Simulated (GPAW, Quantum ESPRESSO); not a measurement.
# GeSe (Fm-3m): the Ge K absorption edge, part 3 of 4

Aim: the Ge K edge of GeSe (Fm-3m) by two routes, a Lanczos recursion (XSpectra) and a sum over empty bands (GPAW), to see which features are robust.

Quantum ESPRESSO 7.5 and GPAW 26.7.0; core-hole supercells, plane-wave PAW LDA.

So far. Step 7 (Spectrum with XCH, Ge atom 2 (Quantum ESPRESSO)): Main maxima below 30 eV (height): 1.6 eV (2.12), 3.3 eV (1.98), 11.9 eV (0.89) and 17.8 eV (0.90).  Step 8 (The field without a hole (GPAW)): The mesh shows a gap of only 0.16 eV, so the system is treated as a metal and the core electron is put at the Fermi level (neutral cell).

## Step 9: Spectrum without a core hole, Ge atom 2 (GPAW)

Level of this step: X-ray absorption from dipole matrix elements to empty bands, plane-wave PAW LDA (GPAW).

Without a hole the spectrum is the empty density of states of the right symmetry on the absorber, weighted by matrix elements. It needs only the small cell and serves as the baseline. The data set with a hole of occupation 0 only carries the core orbital.

xas.py

```python
import numpy as np
from ase import Atoms
from ase.parallel import parprint, paropen
from gpaw import GPAW, PW, FermiDirac, Mixer, MixerDif, setup_paths
from gpaw.test import gen
setup_paths.insert(0, '.')
gen('Ge', name='nch1s', xcname='LDA', corehole=(1, 0, 0), write_xml=True)
from gpaw.mpi import world
world.barrier()

atoms = Atoms('SeGe',
    cell=[[0, 2.80845366, 2.80845366],
     [2.80845366, 0, 2.80845366],
     [2.80845366, 2.80845366, 0]],
    scaled_positions=[[0.5, 0.5, 0.5],
     [0, 0, 0]],
    pbc=True)
atoms.calc = calc = GPAW(legacy_gpaw=True, mode=PW(500, force_complex_dtype=True), xc='LDA', setups={1: 'nch1s'},
    kpts={'size': (10, 10, 10), 'gamma': True}, occupations=FermiDirac(0.1),
    charge=0, mixer=Mixer(0.1, 5, 50), maxiter=150,
    convergence={'density': 0.0001, 'eigenstates': 1e-6}, txt='scf.txt')
energy = atoms.get_potential_energy() + calc.get_reference_energy()
ef = calc.get_fermi_level()
out = dict(energy=energy, fermi=ef, forces=atoms.get_forces().tolist())
parprint(f'all-electron energy {energy:.4f} eV, Fermi level {ef:.4f} eV')
ev = np.array([[calc.get_eigenvalues(k, s) for k in range(len(calc.get_ibz_k_points()))] for s in range(calc.get_number_of_spins())])
out['homo'], out['lumo'], out['counts'] = ev[ev < ef].max(), ev[ev > ef].min(), sorted(set((ev < ef).sum((0, 2)).tolist()))
out['filled'] = (ev[:, 0] < ef).sum(1).tolist()

from ase.units import Ha
from gpaw.xas import dipole_matrix_elements
nb = int(calc.get_number_of_electrons() / 2) + 30
top = nb
nscf = calc.fixed_density(kpts={'size': (9, 9, 9), 'gamma': True},
    convergence={'eigenstates': 1.0}, txt='nscf.txt')
nscf.diagonalize_full_hamiltonian(nbands=nb)
cell = atoms.cell.array
ops = [cell.T @ U.T @ np.linalg.inv(cell.T) for U in nscf.wfs.kd.symmetry.op_scc]
E = np.arange(-25, 34, 0.1)
fwhm = np.interp(E, [4, 25], [1.96, 3.5])
Y, X, zero, highest = 0, 0, 1e9, 1e9
for spin in range(nscf.get_number_of_spins()):
    wfs = nscf.wfs
    mine = wfs.bd.get_slice()  # this rank's bands
    A = dipole_matrix_elements(wfs.setups[1])
    eps = np.zeros((wfs.kd.nibzkpts, nb))
    d = np.zeros((3, A.shape[1], wfs.kd.nibzkpts, nb), complex)
    for kpt in wfs.kpt_u:
        if kpt.s == spin and 1 in kpt.P_ani:
            eps[kpt.k, mine] = kpt.eps_n * Ha
            d[:, :, kpt.k, mine] = (kpt.weight * wfs.nspins / 2) ** 0.5 * np.inner(A, kpt.P_ani[1])
    world.sum(eps)
    world.sum(d)
    T = np.einsum('amkn,bmkn->abkn', d, d.conj()).real
    T = sum(np.einsum('ai,ijkn,bj->abkn', R, T, R) for R in ops) / len(ops)
    empty = eps > ef
    zero, highest = min(zero, eps[empty].min()), min(highest, eps[:, top - 1].min())
    lines = [(eps, T, empty)] if spin == 0 else lines + [(eps, T, empty)]
for eps, T, empty in lines:
    f = np.einsum('aakn->akn', T).reshape(3, -1)
    x = eps.ravel() - zero
    w = np.interp(x, E, fwhm) / 2.35482
    g = np.exp(-0.5 * ((E[:, None] - x) / w) ** 2) / (w * (2 * np.pi) ** 0.5)
    Y = Y + (f * empty.ravel()) @ g.T
    X = X + (f * ~empty.ravel()) @ g.T
out.update(E=E.round(2).tolist(), xas=Y.tolist(), xes=X.tolist(), zero=zero, valid=highest - zero, nk=len(eps), nb=nb)
for i in range(0, len(E), 10):
    parprint(f'{E[i]:7.2f}', *(f'{v:10.3e}' for v in Y[:, i]))
import json
with paropen('out.json', 'w') as f:
    json.dump(out, f)
```

On the command line:

```
OMP_NUM_THREADS=1 mpirun -n 4 gpaw python xas.py
```

Numbers of over 12 decimals in the logs are rounded to 6 here.

The program printed:

```text
Input parameters:
  convergence: {density: 0.0001,
                eigenstates: 1e-06}
  kpts: {gamma: True,
         size: (10, 10, 10)}
  maxiter: 150
  mixer: {backend: pulay,
          beta: 0.1,
          method: separate,
          nmaxold: 5,
          weight: 50}
  mode: {ecut: 500.0,
         force_complex_dtype: True,
         name: pw}
  occupations: {fixmagmom: False,
                name: fermi-dirac,
[...]
*p    :     0.851266
*d    :     0.000000
--------------------------------

Diagonalizing with gridspacing h=0.050

state   all-electron     PAW
-------------------------------
4s:      -0.438785    -0.439067
4p:      -0.148734    -0.148919
*d:                    0.033272
*f:                    0.068661
-------------------------------
all-electron energy -123044.8047 eV, Fermi level 6.5673 eV
[...]
32.00  1.610e-07  1.610e-07  1.610e-07
  33.00  1.649e-07  1.649e-07  1.649e-07
[key lines of the parts left out:]
Converged after 11 iterations.
Dipole moment: (-0.000000, -0.000000, -0.000000) |e|*Ang
Free energy:     -9.814648
Fermi level: 6.56733
```

The Ge K spectrum, Ge atom 2, no core hole (energy from the lowest empty level; intensity scaled to a mean of 1 over the first 20 eV):

```csv
E (eV),intensity
-2.0,0.01
-0.5,0.58
1.0,1.88
2.5,1.90
4.0,1.95
5.5,1.34
7.0,0.56
8.5,0.41
10.0,0.57
11.5,0.77
13.0,0.68
14.5,0.63
16.0,0.69
17.5,0.81
19.0,0.88
20.5,0.79
22.0,0.70
23.5,0.68
25.0,0.64
26.5,0.60
28.0,0.60
29.5,0.69
31.0,0.89
```

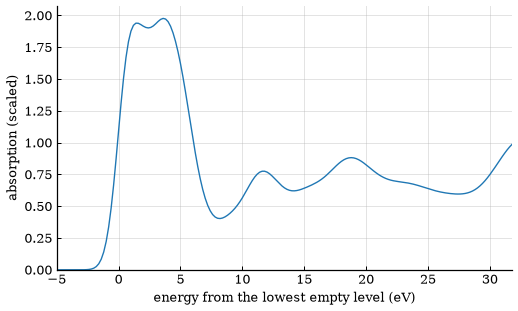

The Ge K edge, Ge atom 2, no core hole: main maxima at 1.4, 3.6 and 18.8 eV.

Main maxima below 30 eV (height): 1.4 eV (1.94), 3.6 eV (1.98), 11.8 eV (0.78) and 18.8 eV (0.88). 

The same matrix elements for filled bands give the Ge K emission of Ge atom 2 (ground-state approximation; energy from the lowest empty level, largest value 1):

```csv
E (eV),emission
-24.0,0.00
-22.5,0.00
-21.0,0.00
-19.5,0.00
-18.0,0.00
-16.5,0.00
-15.0,0.02
-13.5,0.05
-12.0,0.01
-10.5,0.00
-9.0,0.02
-7.5,0.06
-6.0,0.42
-4.5,0.93
-3.0,0.87
-1.5,0.43
0.0,0.07
1.5,0.00
3.0,0.00
```

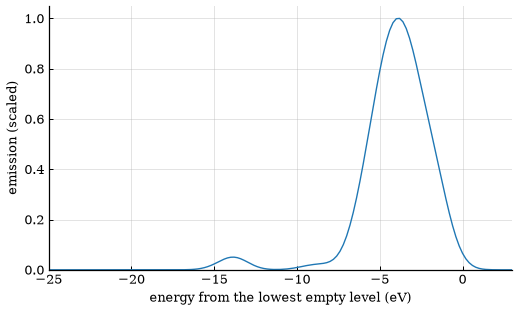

X-ray emission from the filled bands.

Emission maxima: -3.8 eV (1.00).

## Step 10: Supercell without a hole, the energy reference (GPAW)

Total energies of two programs can't be mixed, so the cell and mesh of GPAW's hole run get a reference energy of their own.

scf.py

```python
import numpy as np
from ase import Atoms
from ase.parallel import parprint, paropen
from gpaw import GPAW, PW, FermiDirac, Mixer, MixerDif, setup_paths
from gpaw.test import gen
setup_paths.insert(0, '.')
gen('Ge', name='nch1s', xcname='LDA', corehole=(1, 0, 0), write_xml=True)
from gpaw.mpi import world
world.barrier()

atoms = Atoms('Se4Ge4',
    cell=[[0, -5.61690731, 0],
     [-5.61690731, 0, 0],
     [0, 0, -5.61690731]],
    scaled_positions=[[0.5, 0.5, 0.5],
     [0, 0.5, 0],
     [0.5, 0, 0],
     [0, 0, 0.5],
     [0, 0, 0],
     [0.5, 0, 0.5],
     [0, 0.5, 0.5],
     [0.5, 0.5, 0]],
    pbc=True)
atoms.calc = calc = GPAW(legacy_gpaw=True, mode=PW(500, force_complex_dtype=True), xc='LDA', setups={4: 'nch1s'},
    kpts={'size': (5, 5, 5), 'gamma': True}, occupations=FermiDirac(0.1),
    charge=0, mixer=Mixer(0.1, 5, 50), maxiter=150,
    convergence={'density': 0.0001, 'eigenstates': 1e-6}, txt='scf.txt')
energy = atoms.get_potential_energy() + calc.get_reference_energy()
ef = calc.get_fermi_level()
out = dict(energy=energy, fermi=ef, forces=atoms.get_forces().tolist())
parprint(f'all-electron energy {energy:.4f} eV, Fermi level {ef:.4f} eV')
ev = np.array([[calc.get_eigenvalues(k, s) for k in range(len(calc.get_ibz_k_points()))] for s in range(calc.get_number_of_spins())])
out['homo'], out['lumo'], out['counts'] = ev[ev < ef].max(), ev[ev > ef].min(), sorted(set((ev < ef).sum((0, 2)).tolist()))
out['filled'] = (ev[:, 0] < ef).sum(1).tolist()
import json
with paropen('out.json', 'w') as f:
    json.dump(out, f)
```

On the command line:

```
OMP_NUM_THREADS=1 mpirun -n 4 gpaw python scf.py
```

The program printed:

```text
Input parameters:
  convergence: {density: 0.0001,
                eigenstates: 1e-06}
  kpts: {gamma: True,
         size: (5, 5, 5)}
  maxiter: 150
  mixer: {backend: pulay,
          beta: 0.1,
          method: separate,
          nmaxold: 5,
          weight: 50}
  mode: {ecut: 500.0,
         force_complex_dtype: True,
         name: pw}
  occupations: {fixmagmom: False,
                name: fermi-dirac,
[...]
4s(2) :    -0.438785     1.111852
*s    :     0.561215
4p(2) :    -0.148734     1.010717
*p    :     0.851266
*d    :     0.000000
--------------------------------

Diagonalizing with gridspacing h=0.050

state   all-electron     PAW
-------------------------------
4s:      -0.438785    -0.439067
4p:      -0.148734    -0.148919
*d:                    0.033272
*f:                    0.068661
-------------------------------
all-electron energy -492179.2028 eV, Fermi level 6.5991 eV
[key lines of the parts left out:]
Converged after 11 iterations.
Dipole moment: (0.000000, 0.000000, 0.000000) |e|*Ang
Free energy:    -39.241727
Fermi level: 6.59913
```

Reference energy: -492179.203 eV with the cores included.

## Step 11: Spectrum with XCH, Ge atom 2 (GPAW)

The holes are 5.6 Å apart. The excited electron is kept in the cell, where it fills the lowest empty states and screens the hole. After the field has converged, empty bands are computed with the density fixed and the dipole matrix elements are summed.

xas.py: that of step 9 with these lines changed.

```diff
@@ -6,3 +6,3 @@
 setup_paths.insert(0, '.')
-gen('Ge', name='nch1s', xcname='LDA', corehole=(1, 0, 0), write_xml=True)
+gen('Ge', name='fch1s', xcname='LDA', corehole=(1, 0, 1), write_xml=True)
 from gpaw.mpi import world
@@ -10,12 +10,18 @@
 
-atoms = Atoms('SeGe',
-    cell=[[0, 2.80845366, 2.80845366],
-     [2.80845366, 0, 2.80845366],
-     [2.80845366, 2.80845366, 0]],
+atoms = Atoms('Se4Ge4',
+    cell=[[0, -5.61690731, 0],
+     [-5.61690731, 0, 0],
+     [0, 0, -5.61690731]],
     scaled_positions=[[0.5, 0.5, 0.5],
-     [0, 0, 0]],
+     [0, 0.5, 0],
+     [0.5, 0, 0],
+     [0, 0, 0.5],
+     [0, 0, 0],
+     [0.5, 0, 0.5],
+     [0, 0.5, 0.5],
+     [0.5, 0.5, 0]],
     pbc=True)
-atoms.calc = calc = GPAW(legacy_gpaw=True, mode=PW(500, force_complex_dtype=True), xc='LDA', setups={1: 'nch1s'},
-    kpts={'size': (10, 10, 10), 'gamma': True}, occupations=FermiDirac(0.1),
-    charge=0, mixer=Mixer(0.1, 5, 50), maxiter=150,
+atoms.calc = calc = GPAW(legacy_gpaw=True, mode=PW(500, force_complex_dtype=True), xc='LDA', setups={4: 'fch1s'},
+    kpts={'size': (5, 5, 5), 'gamma': True}, occupations=FermiDirac(0.1),
+    charge=-1, mixer=Mixer(0.1, 5, 50), maxiter=150,
     convergence={'density': 0.0001, 'eigenstates': 1e-6}, txt='scf.txt')
@@ -31,10 +37,9 @@
 from gpaw.xas import dipole_matrix_elements
-nb = int(calc.get_number_of_electrons() / 2) + 30
-top = nb
-nscf = calc.fixed_density(kpts={'size': (9, 9, 9), 'gamma': True},
-    convergence={'eigenstates': 1.0}, txt='nscf.txt')
-nscf.diagonalize_full_hamiltonian(nbands=nb)
+nb = int(calc.get_number_of_electrons() / 2) + 108
+top, nb = nb, nb + 8 + nb // 12
+nscf = calc.fixed_density(kpts={'size': (6, 6, 6), 'gamma': True}, nbands=nb,
+    convergence={'bands': top, 'eigenstates': 5e-3}, maxiter=60, txt='nscf.txt')
 cell = atoms.cell.array
 ops = [cell.T @ U.T @ np.linalg.inv(cell.T) for U in nscf.wfs.kd.symmetry.op_scc]
-E = np.arange(-25, 34, 0.1)
+E = np.arange(-6, 34, 0.1)
 fwhm = np.interp(E, [4, 25], [1.96, 3.5])
@@ -44,3 +49,3 @@
     mine = wfs.bd.get_slice()  # this rank's bands
-    A = dipole_matrix_elements(wfs.setups[1])
+    A = dipole_matrix_elements(wfs.setups[4])
     eps = np.zeros((wfs.kd.nibzkpts, nb))
@@ -48,5 +53,5 @@
     for kpt in wfs.kpt_u:
-        if kpt.s == spin and 1 in kpt.P_ani:
+        if kpt.s == spin and 4 in kpt.P_ani:
             eps[kpt.k, mine] = kpt.eps_n * Ha
-            d[:, :, kpt.k, mine] = (kpt.weight * wfs.nspins / 2) ** 0.5 * np.inner(A, kpt.P_ani[1])
+            d[:, :, kpt.k, mine] = (kpt.weight * wfs.nspins / 2) ** 0.5 * np.inner(A, kpt.P_ani[4])
     world.sum(eps)
```

On the command line:

```
OMP_NUM_THREADS=1 mpirun -n 4 gpaw python xas.py
```

The program printed:

```text
Input parameters:
  charge: -1
  convergence: {density: 0.0001,
                eigenstates: 1e-06}
  kpts: {gamma: True,
         size: (5, 5, 5)}
  maxiter: 150
  mixer: {backend: pulay,
          beta: 0.1,
          method: separate,
          nmaxold: 5,
          weight: 50}
  mode: {ecut: 500.0,
         force_complex_dtype: True,
         name: pw}
  occupations: {fixmagmom: False,
                name: fermi-dirac,
                width: 0.1}
  setups: {4: fch1s}

Initialize ...

[... PAW data sets ...]

Reference energy: -481013.578278  # eV

Spin-paired calculation

[... convergence settings ...]
Symmetries present (total): 48
  [... symmetry matrices ...]

125 k-points: 5 x 5 x 5 Monkhorst-Pack grid
10 k-points in the irreducible part of the Brillouin zone
       k-points in crystal coordinates                weights
   0:     0.00000000    0.00000000    0.00000000          1/125
   1:     0.20000000    0.00000000    0.00000000          6/125
   2:     0.20000000    0.20000000    0.00000000         12/125
   3:     0.20000000    0.20000000    0.20000000          8/125
   4:     0.40000000    0.00000000    0.00000000          6/125
   5:     0.40000000    0.20000000    0.00000000         24/125
   6:     0.40000000    0.20000000    0.20000000         24/125
   7:     0.40000000    0.40000000    0.00000000         12/125
   8:     0.40000000    0.40000000    0.20000000         24/125
   9:     0.40000000    0.40000000    0.40000000          8/125

Wave functions: Plane wave expansion
  Cutoff energy: 500.000 eV
  Number of coefficients (min, max): 4457, 4529
  Pulay-stress correction: 0.000000 eV/Ang^3 (de/decut=0.000000)
  Using FFTW library
  Wavefunction extrapolation:
    Improved wavefunction reuse through dual PAW basis

Occupation numbers: Fermi-Dirac:
  width: 0.1000  # eV

Eigensolver
   Davidson(niter=2)

Densities:
  Coarse grid: 30*30*30 grid
  Fine grid: 60*60*60 grid
  Total Charge: 0.000000

Density mixing:
  Method: separate
  Backend: pulay
  Linear mixing parameter: 0.1
  old densities: 5
  Width of damping distribution: 1.1
  Damping of long wavelength oscillations: 50

[... Hamiltonian set-up ...]
Number of atoms: 8
Number of atomic orbitals: 32
Number of bands in calculation: 29
Number of valence electrons: 41
Bands to converge: occupied

... initialized

Initializing position-dependent things.

Density initialized from atomic densities
Creating initial wave functions:
  29 bands from LCAO basis set

         Se     Ge
       Ge     Se

         Ge     Se
       Se     Ge

Atomic positions and initial magnetic moments

Positions:
   0 Se    -2.808454   -2.808454   -2.808454    ( 0.0000,  0.0000,  0.0000)
   1 Se    -2.808454    0.000000    0.000000    ( 0.0000,  0.0000,  0.0000)
   2 Se     0.000000   -2.808454    0.000000    ( 0.0000,  0.0000,  0.0000)
   3 Se     0.000000    0.000000   -2.808454    ( 0.0000,  0.0000,  0.0000)
   4 Ge     0.000000    0.000000    0.000000    ( 0.0000,  0.0000,  0.0000)
   5 Ge     0.000000   -2.808454   -2.808454    ( 0.0000,  0.0000,  0.0000)
   6 Ge    -2.808454    0.000000   -2.808454    ( 0.0000,  0.0000,  0.0000)
   7 Ge    -2.808454   -2.808454    0.000000    ( 0.0000,  0.0000,  0.0000)

Unit cell:
           periodic     x           y           z      points  spacing
  1. axis:    yes    0.000000   -5.616907    0.000000    30     0.1872
  2. axis:    yes   -5.616907    0.000000    0.000000    30     0.1872
  3. axis:    yes    0.000000    0.000000   -5.616907    30     0.1872

  Lengths:   5.616907   5.616907   5.616907
  Angles:   90.000000  90.000000  90.000000

Effective grid spacing dv^(1/3) = 0.1872

iter:   1   -51.415358
iter:   2   -49.312271   -1.96  -0.92
iter:   3   -48.167260   -1.73  -1.06
iter:   4   -48.164301   -2.69  -1.35
iter:   5   -48.042691   -2.66  -1.39
iter:   6   -48.118292   -2.32  -1.72
iter:   7   -47.995554   -3.06  -1.65
iter:   8   -47.986956   -3.54  -2.20
iter:   9   -47.986972c  -4.48  -2.58
iter:  10   -47.986773c  -5.29  -2.87
iter:  11   -47.986740c  -5.74  -3.13
iter:  12   -47.986748c  -6.11c -3.32
iter:  13   -47.986748c  -6.62c -3.46
iter:  14   -47.986744c  -6.84c -3.57
iter:  15   -47.986754c  -7.35c -3.86
iter:  16   -47.986758c  -7.85c -3.98
iter:  17   -47.986758c  -7.71c -4.10c

Converged after 17 iterations.

Dipole moment: (0.000000, 0.000000, 0.000000) |e|*Ang

Energy contributions relative to reference atoms: (reference = -481013.578278)

Kinetic:        +52.756387
Potential:      -56.090368
External:        +0.000000
XC:             -44.534335
Entropy (-ST):   -0.113985
Local:           -0.061450
SIC:             +0.000000
--------------------------
Free energy:    -48.043750
Extrapolated:   -47.986758

Showing only first 2 kpts
 Kpt  Band  Eigenvalues  Occupancy
  0    18      4.16276    2.00000
  0    19      4.16276    2.00000
  0    20      9.94255    0.00000
  0    21      9.94255    0.00000

  1    18      3.92439    2.00000
  1    19      4.96765    2.00000
  1    20      8.37792    0.00000
[...]
Fermi level: 6.57709

No gap
No difference between direct/indirect transitions

Forces in eV/Ang:
  0 Se    0.00000    0.00000    0.00000
  1 Se   -0.00000    0.00000   -0.00000
  2 Se   -0.00000   -0.00000    0.00000
  3 Se   -0.00000   -0.00000    0.00000
  4 Ge   -0.00000   -0.00000   -0.00000
  5 Ge   -0.00000   -0.00000    0.00000
  6 Ge    0.00000   -0.00000    0.00000
  7 Ge   -0.00000    0.00000   -0.00000
Scalar-relativistic atomic LDA calculation for Ge (Germanium, Z=32)
Core hole in 1s state (1s occupation: 1.0)
600 radial gridpoints.
|------------------------------------------------|
|------------------------------------------------|
[... the atom generator's iteration count ...]

Energy contributions:
-------------------------
Kinetic:    +1710.844898
XC:           -67.597811
Potential:  -3329.726068
-------------------------
Total:      -1686.478981

state      eigenvalue         ekin         rmax
-----------------------------------------------
1s^1.0 :  -416.103699   523.355709        0.031
2s^2.0 :   -53.782400   103.896801        0.173
2p^6.0 :   -48.117020   102.755257        0.137
3s^2.0 :    -7.160435    24.110857        0.528
3p^6.0 :    -5.251718    22.074494        0.522
3d^10.0:    -1.883494    17.161147        0.474
4s^2.0 :    -0.854104     3.249899        1.605
4p^2.0 :    -0.499182     2.192049        1.892
-----------------------------------------------
(units: Bohr and Hartree)

Generating PAW setup
Kinetic energy of the core from tauc = 1717.033517
Cutoffs:
rc(s)=1.900
rc(p)=1.900
rc(d)=1.900
rc(vbar)=1.710
rc(comp)=1.900
rc(nct)=1.900

Kinetic energy of the core states: 1699.961004
Charge: 1.0
Core electrons: 27.0
Valence electrons: 4.0
Pseudo-core charge: 1.602677
Shape function alpha=2.770
Pseudo-electron charge 5.996832
state    eigenvalue         norm
--------------------------------
4s(2) :    -0.854104     1.171742
*s    :     0.145896
4p(2) :    -0.499182     1.025335
*p    :     0.500818
*d    :     0.000000
--------------------------------

Diagonalizing with gridspacing h=0.050

state   all-electron     PAW
-------------------------------
4s:      -0.854104    -0.854489
4p:      -0.499182    -0.499521
*d:                   -0.122195
*f:                   -0.020524
-------------------------------
all-electron energy -481061.5650 eV, Fermi level 6.5771 eV
[...]
31.00  1.307e-07  1.307e-07  1.307e-07
  32.00  1.330e-07  1.330e-07  1.330e-07
  33.00  1.329e-07  1.329e-07  1.329e-07
```

[end of part 3 of 4]

[Banner, clock and machine lines of the logs are left out without a mark of their own.]

[Logs are printed without paths, hosts, clocks, repeated set-up lines and the standing remarks that a program may print on its own settings, such as how far it seeks lower states.]

[Hosts, paths, dates, database ids (printed as entryN), source tags and the programs' standing remarks are cut or masked in the printed files.]

[Lists of maxima count a maximum above −3 eV only where it reaches 4 % of the highest in the window and stands out from its surroundings by 2 % of it (1.5 % where it reaches 55 %); shoulders and weaker maxima are passed over, and of the rest the first, up to two pre-edge ones and the few strongest are named.]
